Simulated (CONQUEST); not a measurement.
**Converge calculation, with input and output: Al**

Al (P-1, 2 atoms in the cell), computed with Kohn-Sham DFT of a periodic cell, LDA, PseudoDojo NC LDA, no spin polarisation (CONQUEST 1.3).

The structure derives from an entry of the Crystallography Open Database. It belongs to a series of runs on one base structure; here: multisite_range = 6.5.

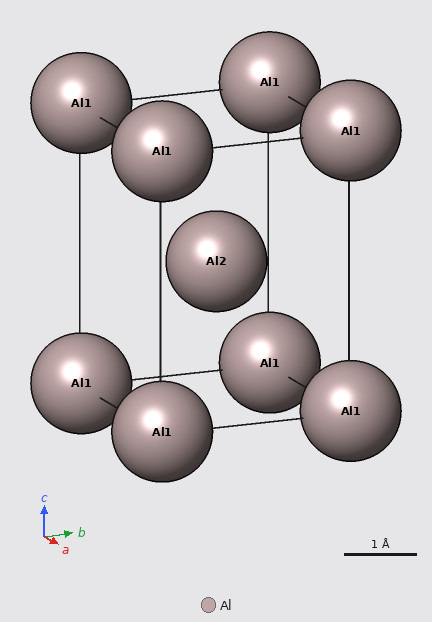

**Figure 1.** The structure (spheres-only view of the cell of the calculation, seen slightly off an axis; atoms are numbered from 1 in the order of the input).

### The input
```
IO.Title Al
IO.Coordinates coords.dat
IO.FractionalAtomicCoords T
IO.Iprint 2
IO.Iprint_init 1
General.NumberOfSpecies 1
General.PseudopotentialType hamann
AtomMove.TypeOfRun static
AtomMove.FullStress T
Grid.GridCutoff 120
DM.SolutionMethod diagon
Diag.MPMesh T
Diag.GammaCentred T
Diag.MPMeshX 7
Diag.MPMeshY 7
Diag.MPMeshZ 5
Diag.kT 0.00183747
minE.SCTolerance 1e-6
Basis.MultisiteSF T
Multisite.LFD T
Multisite.Smear T
SC.MaxIters 100
IO.AtomChargeOutput T
%block ChemicalSpeciesLabel
1 26.980 Al
%endblock
%block Al
Atom.NumberOfSupports 4
Atom.MultisiteRange 6.5
Atom.LFDRange 6.5
%endblock
```

Run on 1 thread of AMD EPYC (Zen 3), 16 GiB of memory available, shared host.

Run as:
```bash
OMP_NUM_THREADS=1 Conquest
```

### Log
```
Simulation cell dimensions:     5.4112 a0 x     5.4112 a0 x     7.6527 a0

      Atomic coordinates (a0)
         Atom         X         Y         Z  Species
            1    0.0430    0.0300    0.0703        1
            2    2.6956    2.7704    3.7610        1

         Monkhorst-Pack mesh:   7 x   7 x   5 gamma-centred
        This calculation includes non-local pseudopotentials,
         with a maximum core radius of      8.23709393

    Job title: Al
    Job to be run: static calculation

    Ground state search:
      Support functions represented with PAO basis
      Multi-site SFs used with local filter diagonalisation
      Non-spin-polarised electrons
      Solving for the K matrix using diagonalisation
      Using Fermi-Dirac smearing

    Integration grid size:     32 x   32 x   40

    Integration grid spacing:  0.169 a0 x 0.169 a0 x 0.191 a0

    Number of species:  1
    --------------------------------------------------------
    |   #  mass (au)  Charge (e)  SF Rad (a0)  NSF  Label  |
    --------------------------------------------------------
    |   1     26.980       3.000       14.737    4  Al     |
    --------------------------------------------------------

          PAOs are contracted to multi-site support functions
          SCF tolerance:                 0.00000100
          SCF iterations:               100

    LibXC version:  6. 2. 2
    Using the LDA functional Slater exchange
    Using the LDA functional Perdew & Wang

           radial cut-off to be used is taken to be max PAO cut-off radius for this species:    8.237094

           greatest ang. mom. for making density from PAOs:  2
    Minimum blocs/proc is      640. Maximum blocs/proc is      640
    set_atom_dens: In set_atomic_density, electrons :       6.000000000000
 matrix_size & matrix_size_padH =            8           8
    Init_SFcoeff: Time for making initial multi-site SF coeffficients:          27.15612600 ms

    Screened ion int: energy:      -2.391230772967 Ha

    new_SC_potl: Starting.  Tolerance:  0.10000E-05

    PulayMixSC: Starting Pulay mixing, A_up =  0.500 A_dn =  0.500
    PulayMixSC: Spin non-polarised calculation.
    Init_SFcoeff: Time for making initial multi-site SF coeffficients:          26.63133600 ms
          Harris-Foulkes Energy            :        -4.682199193938597 Ha
          GroundState Energy (E-(1/2)TS)   :        -4.682278365005911 Ha
          Free Energy (E-TS)               :        -4.682357536073224 Ha
          DFT Total Energy                 :        -4.681426776218997 Ha
          Total number of electrons        :         5.999999999999996
    PulayMixSC: Pulay iteration     1 residual:              0.27433E-02
    Init_SFcoeff: Time for making initial multi-site SF coeffficients:          26.60750600 ms
          Harris-Foulkes Energy            :        -4.681713211864972 Ha
          GroundState Energy (E-(1/2)TS)   :        -4.681799841525001 Ha
          Free Energy (E-TS)               :        -4.681886471185029 Ha
          DFT Total Energy                 :        -4.681600867466781 Ha
          Total number of electrons        :         6.000025952439803
    PulayMixSC: Pulay iteration     2 residual:              0.12850E-02
    Init_SFcoeff: Time for making initial multi-site SF coeffficients:          26.51115400 ms
          Harris-Foulkes Energy            :        -4.681700841478451 Ha
          GroundState Energy (E-(1/2)TS)   :        -4.681786636243435 Ha
          Free Energy (E-TS)               :        -4.681872431008419 Ha
          DFT Total Energy                 :        -4.681691376908955 Ha
          Total number of electrons        :         6.000045385889778
    PulayMixSC: Pulay iteration     3 residual:              0.26983E-03
    Init_SFcoeff: Time for making initial multi-site SF coeffficients:          26.76117900 ms
          Harris-Foulkes Energy            :        -4.681699257247852 Ha
          GroundState Energy (E-(1/2)TS)   :        -4.681785757901388 Ha
          Free Energy (E-TS)               :        -4.681872258554926 Ha
          DFT Total Energy                 :        -4.681699244947998 Ha
          Total number of electrons        :         6.000050486658592
    PulayMixSC: Pulay iteration     4 residual:              0.18075E-04
    Init_SFcoeff: Time for making initial multi-site SF coeffficients:          26.53785400 ms
          Harris-Foulkes Energy            :        -4.681698670231230 Ha
          GroundState Energy (E-(1/2)TS)   :        -4.681785172808035 Ha
          Free Energy (E-TS)               :        -4.681871675384841 Ha
          DFT Total Energy                 :        -4.681698669733347 Ha
          Total number of electrons        :         6.000050518944129
    PulayMixSC: Pulay iteration     5 residual:              0.34552E-05
    Init_SFcoeff: Time for making initial multi-site SF coeffficients:          26.45893300 ms
          Harris-Foulkes Energy            :        -4.681698407974482 Ha
          GroundState Energy (E-(1/2)TS)   :        -4.681784912567734 Ha
          Free Energy (E-TS)               :        -4.681871417160986 Ha
          DFT Total Energy                 :        -4.681698407972005 Ha
          Total number of electrons        :         6.000050941940062
    PulayMixSC: Pulay iteration     6 residual:              0.89758E-07
    PulayMixSC: Reached SCF tolerance of  0.89758E-07 after      6 iterations
      | Number of electrons      =         6.000051
      |* band energy as 2Tr[K.H] =        -2.243198638190882 Ha
      |  screened ion-ion energy =        -2.391230772966991 Ha
      |  Ha correction           =         0.001208781373339 Ha
      |  XC correction           =        -0.048477743245315 Ha
      | GS Energy as E-(1/2)TS   =        -4.681784912567734 Ha
      | Free Energy as E-TS      =        -4.681871417160986 Ha
      |* Harris-Foulkes energy   =        -4.681698407974482 Ha
      |* DFT total energy        =        -4.681698407972005 Ha
      |  estimated accuracy      =        -0.000000000002477 Ha

    force: Forces on atoms (Ha/a0)
    force:  Atom   X              Y              Z
    force:     1  -0.0009775217   0.0006708718  -0.0024635881
    force:     2   0.0010307894  -0.0006412273   0.0024482239

    force: Maximum force :        0.00246359(Ha/a0) on atom         1 in z direction
    force: Force Residual:        0.00273335 Ha/a0
    force: Total stress:          9.89474146     0.00255873    -0.18809903 GPa
                             0.00273833     9.88637390     0.13592406
                            -0.16940689     0.12374522    10.88702141
    force: Average pressure:    -10.22271226 GPa

    force: Finished force
    get_E_and_F: Change in energy during last step of electronic optimisation:  0.26226E-06

    BIBLIOGRAPHY: Please consider citing the following references in the conquest.bib file

    CONQUEST:         Bowler2002pt, Miyazaki2004, Nakata2020
    Basis:            Bowler2019, Nakata2014, Nakata2015
    DM:               Bowler:2006xr
    Pseudopotentials: Hamann2013, Bowler2019
    XC references from LibXC:
      P. A. M. Dirac.,  Math. Proc. Cambridge Philos. Soc. 26, 376 (1930)
```

### File coords.dat
```
    5.4112434039     0.0000000000     0.0000000000
    0.0000000000     5.4112434039     0.0000000000
    0.0000000000     0.0000000000     7.6526538115
2
  0.0079520000   0.0055380000   0.0091910000 1 T T T
  0.4981490000   0.5119750000   0.4914680000 1 T T T
```

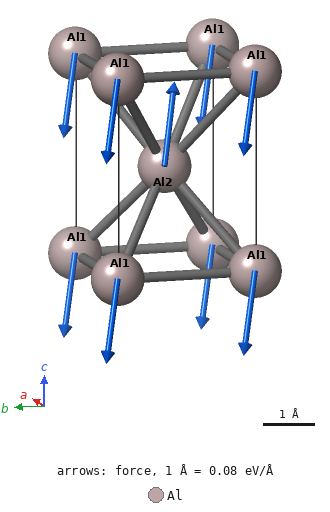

**Figure 2.** Forces on the atoms as blue arrows (ball-and-stick view of the cell of the calculation, seen at an oblique angle; atoms are numbered from 1 in the order of the input). The largest act on Al1, Al2 (0.14 eV/Å). The geometry is not a stationary point of this energy.

### Results in brief

| quantity | value |
| --- | --- |
| outcome | converged |
| space group (tolerance 0.01 Å) | P-1 (2) |
| electrons treated | 6 |
| free energy | −127.4002 eV |
| Fermi energy of the self-consistent step | −5.106 eV |
| gap on the k-point mesh | none (metallic) |
| pressure | −10.22 GPa |
| largest force (length of the vector) | 0.141 eV/Å |
| wall time | 33 s |
| peak memory | 0.53 GiB |

### Notes

The cell is under a tension of 10.2 GPa at this level, so it is not at its equilibrium volume.
